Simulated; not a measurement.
# Single-point calculation, with input and output: HfB

The run: single-point calculation of HfB (Fm-3m, 2 atoms in the cell). Method and program: DFT, revPBE, all-electron datasets made for the crystal, no spin polarisation.

The structure derives from an entry of the Crystallography Open Database. Figures and captions count atoms from 1; the log counts them from 0 in places.

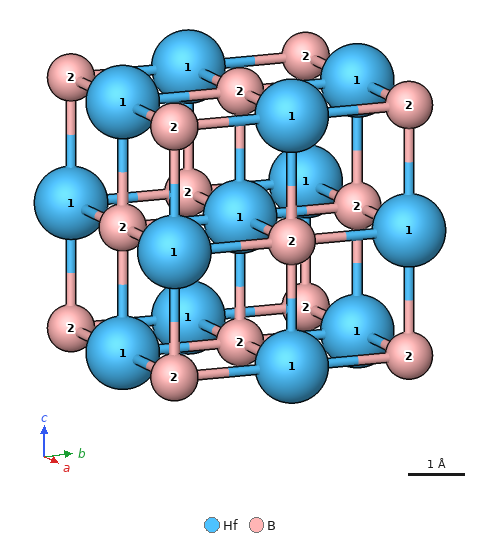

The structure (ball-and-stick view of the cell 4 times as large as that of the calculation, set on its symmetry axes, seen slightly off an axis; atoms are numbered from 1 in the order of the input). An atom can appear more than once, as a periodic image. Near neighbours in the periodic cell (some may lie outside the picture): Hf has 6 B at 2.31 Å; B has 6 Hf at 2.31 Å.

Results in brief:

```tsv
quantity	value
outcome	converged
space group (tolerance 0.01 Å)	Fm-3m (225)
electrons in bands (core shells apart)	29
free energy	−410936.5702 eV
Fermi energy	20.168 eV
pressure	32.83 GPa
largest force (length of the vector)	under 0.001 eV/Å
hardware	1 thread of Arm Neoverse V2, 112 GiB of memory available, shared host
wall time	8.1 s
peak memory	0.46 GiB
```

Remarks:

Settings chosen away from the usual ones: hamiltonian.xc = "revpbe", scf.occupations.method = "gaussian", scf.occupations.width = 0.3. These settings are looser than, or depart from, a standard set-up, so the numbers are not reference values for this system. Warnings of the run: the field gradients leave out spin–orbit coupling. Spin–orbit coupling is left out, which matters for Hf.

Input:
```yaml
crystal:
  lattice:
    - [0.0, 2.31, 2.31]
    - [2.31, 0.0, 2.31]
    - [2.31, 2.31, 0.0]
  atoms:
    - { symbol: Hf, position: [0.5, 0.5, 0.5] }
    - { symbol: B, position: [0.0, 0.0, 0.0] }
kpoints:
  mp_grid: { grid: [11, 11, 11] }
scf:
  occupations: { method: gaussian, width: 0.3 }
hamiltonian:
  xc: revpbe
  pseudopotentials: { kind: all_electron, datasets: crystal }
output:
  forces: true
  stress: true
  eigenvalues: true
  efg: { contact_densities: true }
```

Command:
```bash
dft run input.yaml --threads 1 --pin off --max-ram 2048MiB --backend cpu --events-out ev --progress --plain --runs-dir out
```

Output:
```
hamiltonian.pseudopotentials.datasets: crystal makes datasets for this crystal and solves the spheres of its atoms anew in each pass: cutoff 400.0 eV, the density's 1600.0 eV; recipe 477d052981ba.33, for an error of 0.50 meV an atom under PBE, 1.0 meV for the cell; an energy difference from a run of another recipe may be off by several times the error for the cell, under r2SCAN by more, where some 0.1 meV an atom stays at smaller errors; B in spheres of 0.931 Å, 3 of its electrons in bands; Hf in spheres of 1.376 Å, 26 of its electrons in bands
Hf: output.efg is read without spin–orbit coupling, which moves field gradients at and beside such atoms by some per cent and up to a factor of two; PAW files take it under magnetization.noncollinear and magnetization.spin_orbit
Engine: dft, aarch64-unknown-linux-gnu
Pseudopotentials: kind: all_electron
Pseudopotential: Hf, paw, valence charge 26, recommended cutoff 400 eV (normal), crystal/all_electron/pbe/scalar/gaussian/Hf, Koelling and Harmon's equation, gaussian nucleus
Pseudopotential: B, paw, valence charge 3, recommended cutoff 400 eV (normal), crystal/all_electron/pbe/scalar/gaussian/B, Koelling and Harmon's equation, gaussian nucleus
Functional definition: revPBE
  parameter kappa = 1.245
  parameter beta = 0.06672455060314922
  exchange = pbe_x(kappa = kappa, mu = beta*pi^2/3)
  correlation = pbe_c(beta = beta)
Crystal: 2 atoms, lattice volume = 24.653 Å³
Basis set: ecut = 400 eV, 459 PW (Γ), exchange–correlation on 48×48×48 points (8 copies of the dense FFT grid, shifted against one another)
Bands: 19, of which v1, the nominal top of the filled ones, is band 15 counted from 1 (14 counted from 0)
Symmetry: 48 space group operations
Space group: Fm-3m (ITA 225), of the structure as read, at distance tolerance 2.9e-5 Å
k-points: 56 of 1331
Non-local potential: Hf, projectors of the file, l = 0: 2, l = 1: 2, l = 2: 1, l = 3: 2
Non-local potential: B, projectors of the file, l = 0: 1, l = 1: 1
PAW form: soft (Blöchl's): semilocal exchange-correlation on the pseudo side does not see the compensation charge
PAW one-centre angular grid: Hf, 590 points (default); XC on its mesh's 1825 points in the sphere
PAW one-centre angular grid: B, 110 points (default); XC on its mesh's 1953 points in the sphere
Initial density: superposition of atomic densities (neutral atoms: chi_scale 0, normalization atom)
Initial wavefunctions: pseudopotential atomic-orbital guess
Functional: x = revpbe(κ = 1.245, μ = 0.2195149727645171), c = pbe(β = 0.06672455060314922)
iter 1 solved again at ethr=1.04e-2 eV; its pass at ethr=1.00e-1 eV (dr2=3.02e0 eV) is discarded
SCF iter   1: F=—  HF=-410937.325805 eV  |F-HF|=—  |Δ(HF+E_count)|=         —  Δρ=8.69e-2  dr2=2.87e0  ethr=1.04e-2  ⟨swp⟩=2.0  Hψ=5098  notcnv=0
preconditioner: auto → Kerker (q_TF=auto, 2.803 Å⁻¹)  [metal: Δε(μ)=0.054 eV  Ē_g=17.465 eV  σ=0.300 eV  W_gap=0.10  n_scr=14 (ndim 8)  ℏωp=38.9 eV  f_vac=0.000  D(μ)=1.06/eV (n_scr^D=14)]
SCF iter   2: F=—  HF=-410936.803333 eV  |F-HF|=—  |Δ(HF+E_count)|=   5.22e-1  Δρ=4.60e-2  dr2=7.87e-1  ethr=9.88e-3  ⟨swp⟩=3.0  Hψ=2216  notcnv=0
iter 3 solved again at ethr=1.53e-4 eV; its pass at ethr=2.72e-3 eV (dr2=4.43e-2 eV) is discarded
SCF iter   3: F=—  HF=-410936.602301 eV  |F-HF|=—  |Δ(HF+E_count)|=   2.01e-1  Δρ=1.17e-2  dr2=4.32e-2  ethr=1.53e-4  ⟨swp⟩=2.0  Hψ=4186  notcnv=0
SCF iter   4: F=—  HF=-410936.553048 eV  |F-HF|=—  |Δ(HF+E_count)|=   4.93e-2  Δρ=7.02e-3  dr2=7.96e-3  ethr=1.49e-4  ⟨swp⟩=3.0  Hψ=2644  notcnv=0
SCF iter   5: F=—  HF=-410936.569538 eV  |F-HF|=—  |Δ(HF+E_count)|=   1.65e-2  Δρ=1.92e-3  dr2=4.16e-4  ethr=2.75e-5  ⟨swp⟩=3.0  Hψ=2673  notcnv=0
SCF iter   6: F=—  HF=-410936.570316 eV  |F-HF|=—  |Δ(HF+E_count)|=   7.78e-4  Δρ=6.99e-4  dr2=7.72e-5  ethr=1.43e-6  ⟨swp⟩=3.0  Hψ=2496  notcnv=0
SCF iter   7: F=—  HF=-410936.570221 eV  |F-HF|=—  |Δ(HF+E_count)|=   9.49e-5  Δρ=1.61e-4  dr2=6.12e-6  ethr=2.66e-7  ⟨swp⟩=3.0  Hψ=3006  notcnv=0
SCF iter   8: F=—  HF=-410936.570225 eV  |F-HF|=—  |Δ(HF+E_count)|=   3.17e-6  Δρ=4.30e-5  dr2=4.47e-7  ethr=2.11e-8  ⟨swp⟩=3.0  Hψ=2078  notcnv=0
SCF iter   9: F=—  HF=-410936.570225 eV  |F-HF|=—  |Δ(HF+E_count)|=   7.24e-8  Δρ=1.07e-5  dr2=2.74e-8  ethr=1.54e-9  ⟨swp⟩=3.0  Hψ=2035  notcnv=0
SCF iter  10: F=-410936.570225 eV  HF=-410936.570225 eV  |F-HF|=2.62e-9  |Δ(HF+E_count)|=   5.32e-8  Δρ=2.15e-6  dr2=8.71e-10  ethr=9.44e-11  ⟨swp⟩=3.0  Hψ=2467  notcnv=0
SCF 1 converged in 10 iterations: F = -410936.570225 eV  dr2 = 8.71e-10
  Residual-converged pass: ⟨swp⟩=2.2  Hψ=1441  notcnv=0  max |occ|·‖R‖ = 5.2e-6 eV (tolerance 5.3e-6 eV)  dr2=8.74e-10  dr2_onsite=1.75e-8  max |Δocc| = 2.6e-7
  greatest PAW one-centre occupation: 1.000 electrons in one spin orbital (limit 2), on the Hf atom at site 0 (counted from 0), in its partial waves of l = 3
```

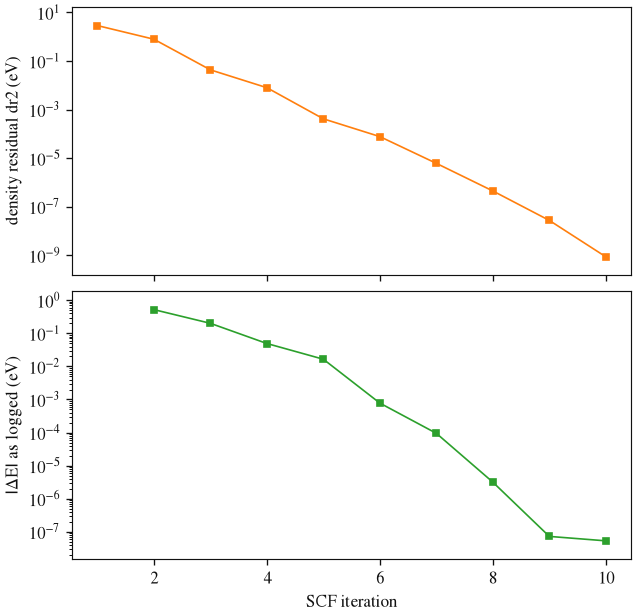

Convergence of the self-consistent field: density residual dr2 and size of the energy change against the SCF iteration. The residual falls at every step.

```
SCF converged after 10 iterations
Free energy (F): -410936.570225 eV
Harris-Foulkes:  -410936.570225 eV  (|F-HF|=2.62e-9)
Internal energy: -410936.524029 eV  (E = F + TS)
E sigma→0 (E₀):  -410936.547127 eV
Entropy (-TS):   -0.046197 eV (-23.098 meV/atom)
Past the cutoff: the bands carry plane waves up to 1.75 times it, of which those up to 1.5 times it add -0.000453 eV an atom, each by itself; the spheres take 0.000261 eV an atom off the energy for waves past 1.75 times it
By the cutoff:   a pressure is off by up to 0.008 GPa (1.2 times the spheres' own share and the shells' term, over an atom's volume, and 0.004 GPa: a bound that held against runs at twice the plane waves)
Past the cutoffs: a stress includes 0.0022 GPa for waves and charges beyond them, in addition to the slope of what the spheres take
In the spheres:  the bands' charges fall short by 2.2e-6 e at most (sound up to 1e-3)
Fermi energy:    20.167651 eV
--- Per-component energies (eV) ---
  E_band       = 133.910939
  E_kinetic    = 287.515374
  E_local      = -3891.403049  (includes V_loc(G=0)·N_el)
  E_nonlocal   = -2177.267571
  E_hartree    = 2035.834809
  E_xc         = -114.635809
  E_vxc        = -149.150721  (∫ρ·V_xc dr)
  E_paw        = -418670.567056  (= ΣΔE_a)
  E_vpaw       = -14760.745669  (= ΣTr[D̂ρ^β])
  E_ewald      = -5159.294563
  E_smearing   = -0.046197  (= −TS)
  E_closure    = 16753.293837  (closes the sum)
  Σ components = -410936.570225   (vs F -410936.570225, Δ=0.00e0)
  The terms above E_closure are by the made datasets' own strengths, without shells solved beside the bands.
--- Forces (eV/Å), atoms counted from 1 ---
  atom   1  Hf     0.00000000    -0.00000000    -0.00000000
  atom   2  B     -0.00000000     0.00000000     0.00000000
  max |Σ_I F_I| component: 3.92e-29 eV/Å
--- Stress (GPa, compression-positive) ---
       32.828209      -0.000000       0.000000
        0.000000      32.828209       0.000000
        0.000000      -0.000000      32.828209
  P = ⅓ Tr σ = 32.8282 GPa (328.282 kbar)
--- PAW observables at the nuclei: V_zz in 10²¹ V/m², potentials from the cell's mean, atoms counted from 1 ---
  atom   1  Hf V_zz =    +0.000000   η = 0.0000   by run symmetry: forbidden
            electrostatic potential = -14185.669325 V   contact ρ = 7529334.130054 e/Å³
  atom   2  B  V_zz =    -0.000000   η = 0.0000   by run symmetry: forbidden
            electrostatic potential = -338.300249 V   contact ρ = 490.068106 e/Å³
--- Band table (eV; the first three rows and the last of 56) ---
  k-point 0: bands = ["-39.7880", "-8.2800", "-8.2800", "-8.2800", "10.2399", "10.2401", "10.2401", "10.2401", "10.3312", "10.3312", "10.3312", "10.5221", "22.3035", "22.3035", "22.3035", "24.1721", "24.1721"]
  k-point 1: bands = ["-39.7844", "-8.3413", "-8.2862", "-8.2862", "10.2358", "10.2436", "10.2451", "10.2451", "10.3261", "10.3261", "10.3314", "10.7629", "21.5439", "22.0548", "22.0548", "23.0671", "23.0671"]
  k-point 2: bands = ["-39.7748", "-8.5022", "-8.3027", "-8.3027", "10.2294", "10.2541", "10.2585", "10.2585", "10.3133", "10.3133", "10.3319", "11.4392", "20.1859", "20.9052", "20.9052", "23.4645", "23.4645"]
  k-point 55: bands = ["-39.7281", "-8.7626", "-8.7270", "-8.5244", "10.2639", "10.2744", "10.2758", "10.2813", "10.2964", "10.3018", "10.3056", "14.4602", "18.2435", "18.8050", "19.3205", "25.0764", "26.0098"]
```
